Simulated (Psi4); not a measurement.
**CCl3F (trichlorofluoromethane) at B3LYP/6-31G(d) (spherical functions)**

What is the energy change on altering one bond length of CCl3F (trichlorofluoromethane) at B3LYP/6-31G* (spherical functions)? 

Program for the calculation: Psi4 1.11.

**Measured values to compare with.**

NIST CCCBDB quotes, for the gas: dipole moment 0.45 D.

The runs below are set against these values where they give the same quantity.

### Step 1. The molecule

The species is CCl3F (5 atoms), meant as a singlet with charge 0. As SMILES, `FC(Cl)(Cl)Cl`. The coordinates come from a PBE0-D4/def2-TZVP relaxation.

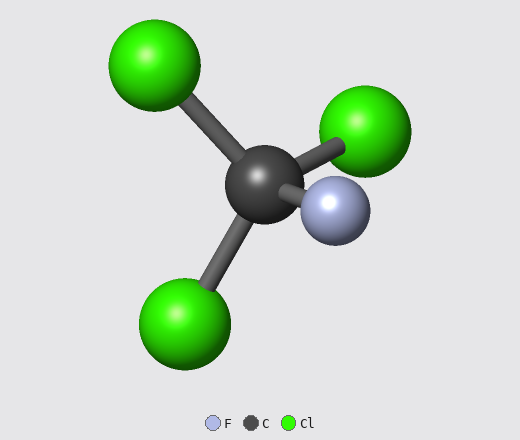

The structure, seen from a chosen angle (fluorine light blue, carbon dark grey, chlorine green).

### Step 2. Energy and gradient at B3LYP/6-31G(d) (spherical functions)

Input file job.json:

```json
{
 "schema_name": "qcschema_input",
 "schema_version": 1,
 "molecule": {
  "schema_name": "qcschema_molecule",
  "schema_version": 2,
  "symbols": ["F", "C", "Cl", "Cl", "Cl"],
  "geometry": [1.72320346, -1.55095492, 1.28002489, 0.08441407, -0.07598589, 0.06272001, -2.61634472, 0.29783973, 1.967186, -0.71803924, -1.53914413, -2.81410456, 1.52674753, 2.86824521, -0.49584524],
  "molecular_charge": 0,
  "molecular_multiplicity": 1,
  "fix_symmetry": "c1"
 },
 "driver": "gradient",
 "model": {
  "method": "b3lyp",
  "basis": "6-31G*"
 },
 "keywords": {
  "puream": true,
  "e_convergence": 1e-09,
  "d_convergence": 1e-08,
  "scf_type": "pk",
  "dft_radial_points": 99,
  "dft_spherical_points": 590,
  "scf_properties": ["WIBERG_LOWDIN_INDICES", "DIPOLE", "QUADRUPOLE"]
 }
}
```

On the command line:

```bash
$ psi4 --qcschema job.json -n 1 --memory 2200MB
```

stdout:

```text
[...]
  Running in c1 symmetry.
[...]
  Nuclear repulsion =  368.460948696479875
[...]
  Multiplicity = 1
[...]
  Nalpha       = 33
  Nbeta        = 33
[...]
    Number of basis functions: 82
[...]
   @RKS iter   1: -1518.44090490589019    1.33217e-01   4.22966e-03 ADIIS/DIIS
[...]
   @RKS iter  10: -1518.49180446189303   -9.32232e-12   5.09855e-09 DIIS
[...]
  @RKS Final Energy: -1518.49180446189303
   => Energetics <=
    Nuclear Repulsion Energy =            368.4609486964798748
    One-Electron Energy =               -2830.3269302496619275
    Two-Electron Energy =                1024.5216529579158760
    DFT Exchange-Correlation Energy =     -81.1474758666270901
    Empirical Dispersion Energy =           0.0000000000000000
    VV10 Nonlocal Energy =                  0.0000000000000000
    Total Energy =                      -1518.4918044618930253
[...]
 Multipole Moments:
 ------------------------------------------------------------------------------------
     Multipole            Electronic (a.u.)      Nuclear  (a.u.)        Total (a.u.)
 ------------------------------------------------------------------------------------
 L = 1.  Multiply by 2.5417464519 to convert [e a0] to [Debye]
 Dipole X            :          0.3522569           -0.4077951           -0.0555382
 Dipole Y            :         -0.3170438            0.3670308            0.0499870
 Dipole Z            :          0.2616785           -0.3029148           -0.0412363
 Magnitude           :                                                    0.0853441
 L = 2.  Multiply by 1.3450342976 to convert [e a0^2] to [Debye ang]
 Quadrupole XX       :       -223.5211506          188.2501578          -35.2709928
 Quadrupole XY       :        -58.5113919           58.8433570            0.3319651
[...]
  -Total Gradient:
     Atom            X                  Y                   Z
    ------   -----------------  -----------------  -----------------
       1       -0.005952109552     0.005359458548    -0.004426563860
       2       -0.000698333489     0.000627095789    -0.000510127380
       3        0.011517533352    -0.000862696258    -0.009503809063
       4        0.002748884162     0.007619705186     0.012574730405
       5       -0.007616148271    -0.012737966830     0.001867704680
[...]
```

The result, in JSON:

```text
{
 "driver": "gradient",
 "model": {
  "method": "b3lyp",
  "basis": "6-31G*"
 },
 "success": true,
 "return_result": [-0.005952109551681128, 0.005359458548073653, -0.0044265638595564205, -0.0006983334887914125, 0.0006270957891575737, -0.0005101273804136511, 0.011517533351512316, -0.0008626962583361576, -0.009503809063040602, 0.002748884162124328, 0.007619705185649958, 0.012574730405441992, -0.0076161482712928455, -0.01273796682975084, 0.001867704680027428],
 "properties": {
  "calcinfo_nbasis": 82,
  "calcinfo_nmo": 82,
  "calcinfo_nalpha": 33,
  "calcinfo_nbeta": 33,
  "calcinfo_natom": 5,
  "nuclear_repulsion_energy": 368.4609486964799,
  "return_energy": -1518.491804461893,
  "return_gradient": [-0.005952109551681128, 0.005359458548073653, -0.0044265638595564205, -0.0006983334887914125, 0.0006270957891575737, -0.0005101273804136511, 0.011517533351512316, -0.0008626962583361576, -0.009503809063040602, 0.002748884162124328, 0.007619705185649958, 0.012574730405441992, -0.0076161482712928455, -0.01273796682975084, 0.001867704680027428],
  "scf_one_electron_energy": -2830.326930249662,
  "scf_two_electron_energy": 1024.5216529579159,
  "scf_xc_energy": -81.14747586662709,
  "scf_dipole_moment": [-0.05553820603317572, 0.049986985842961795, -0.041236303680438624],
  "scf_total_energy": -1518.491804461893,
  "scf_total_gradient": [-0.005952109551681128, 0.005359458548073653, -0.0044265638595564205, -0.0006983334887914125, 0.0006270957891575737, -0.0005101273804136511, 0.011517533351512316, -0.0008626962583361576, -0.009503809063040602, 0.002748884162124328, 0.007619705185649958, 0.012574730405441992, -0.0076161482712928455, -0.01273796682975084, 0.001867704680027428],
  "scf_iterations": 10
 }
}
```

Wall time 25 s (1 thread of Intel Xeon at 2.50GHz (Skylake/Cascade Lake), shared host); peak memory 0.81 GiB.

### Step 3. The distorted shape at the same level

Input file input.json:

```json
{
  "schema_name": "qcschema_input",
  "schema_version": 1,
  "molecule": {
    "schema_name": "qcschema_molecule",
    "schema_version": 2,
    "symbols": ["F", "C", "Cl", "Cl", "Cl"],
    "geometry": [1.96907006, -1.77224374, 1.46265558, 0.08441407, -0.07598589, 0.06272001, -2.61634472, 0.29783973, 1.967186, -0.71803924, -1.53914413, -2.81410456, 1.52674753, 2.86824521, -0.49584524],
    "molecular_charge": 0,
    "molecular_multiplicity": 1,
    "fix_symmetry": "c1"
  },
  "driver": "gradient",
  "model": {
    "method": "b3lyp",
    "basis": "6-31G*"
  },
  "keywords": {
    "puream": true,
    "e_convergence": 1e-09,
    "d_convergence": 1e-08,
    "scf_type": "pk",
    "dft_radial_points": 99,
    "dft_spherical_points": 590,
    "scf_properties": ["WIBERG_LOWDIN_INDICES", "LOWDIN_CHARGES", "MULLIKEN_CHARGES"]
  }
}
```

On the command line:

```bash
$ psi4 --qcschema input.json -n 1 --memory 2200MB
```

stdout:

```text
[...]
  Running in c1 symmetry.
[...]
  Nuclear repulsion =  360.150250407081330
[...]
  Multiplicity = 1
[...]
  Nalpha       = 33
  Nbeta        = 33
[...]
    Number of basis functions: 82
[...]
   @RKS iter   1: -1518.41322021872179   -7.65975e-02   4.77288e-03 ADIIS/DIIS
[...]
   @RKS iter  11: -1518.47515264180470   -2.27374e-13   1.19803e-09 DIIS
[...]
  @RKS Final Energy: -1518.47515264180470
   => Energetics <=
    Nuclear Repulsion Energy =            360.1502504070813302
    One-Electron Energy =               -2813.9273670866132306
    Two-Electron Energy =                1016.3804965897854800
    DFT Exchange-Correlation Energy =     -81.0785325520583768
    Empirical Dispersion Energy =           0.0000000000000000
    VV10 Nonlocal Energy =                  0.0000000000000000
    Total Energy =                      -1518.4751526418046979
[...]
 Multipole Moments:
 ------------------------------------------------------------------------------------
     Multipole            Electronic (a.u.)      Nuclear  (a.u.)        Total (a.u.)
 ------------------------------------------------------------------------------------
 L = 1.  Multiply by 2.5417464519 to convert [e a0] to [Debye]
 Dipole X            :          0.1744193           -0.4634251           -0.2890058
 Dipole Y            :         -0.1569831            0.4170998            0.2601167
 Dipole Z            :          0.1295767           -0.3442370           -0.2146603
 Magnitude           :                                                    0.4441442
[...]
  Mulliken Charges: (a.u.)
   Center  Symbol    Alpha    Beta     Spin     Total
       1     F     4.64982  4.64982  0.00000 -0.29964
       2     C     2.98853  2.98853  0.00000  0.02295
       3    CL     8.45388  8.45388  0.00000  0.09223
       4    CL     8.45389  8.45389  0.00000  0.09223
       5    CL     8.45389  8.45389  0.00000  0.09223
   Total alpha = 33.00000, Total beta = 33.00000, Total charge = -0.00000
  Lowdin Charges: (a.u.)
   Center  Symbol    Alpha    Beta     Spin     Total
       1     F     4.60062  4.60062  0.00000 -0.20124
[...]
  -Total Gradient:
     Atom            X                  Y                   Z
    ------   -----------------  -----------------  -----------------
       1        0.050579407805    -0.045521608734     0.037568609794
       2       -0.037308404210     0.033576882673    -0.027703777890
       3       -0.001182089554     0.004379956166    -0.007174058045
       4       -0.004239773924     0.007336017906     0.000522927788
       5       -0.007852394845     0.000236071470    -0.003210679037
[...]
```

The result, in JSON:

```text
{
 "driver": "gradient",
 "model": {
  "method": "b3lyp",
  "basis": "6-31G*"
 },
 "success": true,
 "return_result": [0.05057940780465109, -0.04552160873359102, 0.03756860979390885, -0.03730840420982248, 0.0335768826731809, -0.027703777890396453, -0.0011820895535953613, 0.004379956166195791, -0.007174058044661605, -0.004239773923742092, 0.007336017906449763, 0.0005229277883632422, -0.007852394844705561, 0.00023607147042351007, -0.0032106790368844826],
 "properties": {
  "calcinfo_nbasis": 82,
  "calcinfo_nmo": 82,
  "calcinfo_nalpha": 33,
  "calcinfo_nbeta": 33,
  "calcinfo_natom": 5,
  "nuclear_repulsion_energy": 360.15025040708133,
  "return_energy": -1518.4751526418047,
  "return_gradient": [0.05057940780465109, -0.04552160873359102, 0.03756860979390885, -0.03730840420982248, 0.0335768826731809, -0.027703777890396453, -0.0011820895535953613, 0.004379956166195791, -0.007174058044661605, -0.004239773923742092, 0.007336017906449763, 0.0005229277883632422, -0.007852394844705561, 0.00023607147042351007, -0.0032106790368844826],
  "scf_one_electron_energy": -2813.9273670866132,
  "scf_two_electron_energy": 1016.3804965897855,
  "scf_xc_energy": -81.07853255205838,
  "scf_dipole_moment": [-0.28900576222146324, 0.2601166612173089, -0.2146602587937294],
  "scf_total_energy": -1518.4751526418047,
  "scf_total_gradient": [0.05057940780465109, -0.04552160873359102, 0.03756860979390885, -0.03730840420982248, 0.0335768826731809, -0.027703777890396453, -0.0011820895535953613, 0.004379956166195791, -0.007174058044661605, -0.004239773923742092, 0.007336017906449763, 0.0005229277883632422, -0.007852394844705561, 0.00023607147042351007, -0.0032106790368844826],
  "scf_iterations": 11
 }
}
```

It took 35 s on 1 thread of Intel Xeon at 2.50GHz (Skylake/Cascade Lake), shared host; peak memory 0.81 GiB.

### Step 4. Summary of results

At B3LYP/6-31G* (spherical functions):

```
                                                         quantity           value
                                        first shape: total energy  -1518.49180 Eh
                                       first shape: dipole moment          0.22 D
                                         first shape: HOMO energy        -8.77 eV
                                         first shape: LUMO energy        -1.38 eV
                                       first shape: HOMO–LUMO gap         7.39 eV
                            first shape: largest force on an atom      0.769 eV/Å
                                    distorted shape: total energy  -1518.47515 Eh
                                   distorted shape: dipole moment          1.13 D
                                     distorted shape: HOMO energy        -8.94 eV
                                     distorted shape: LUMO energy        -1.63 eV
                                   distorted shape: HOMO–LUMO gap         7.31 eV
                        distorted shape: largest force on an atom      3.997 eV/Å
energy change with the F1–C2 bond stretched from 1.333 to 1.533 Å        0.453 eV
```

**Reading.** With the F1–C2 bond stretched from 1.333 to 1.533 Å the energy rises by 0.45 eV (43.7 kJ/mol). The first shape isn't relaxed at this level, so the change isn't measured from a minimum. The largest force (first shape) is 0.77 eV/Å: the shape isn't a stationary point for this species at this level. The measured dipole moment is 0.45 D (NIST CCCBDB); the computed value is 0.23 D (52 %) too low. Mulliken charges (distorted shape) run from -0.30 on F1 to +0.09 on Cl3; they depend strongly on the basis.
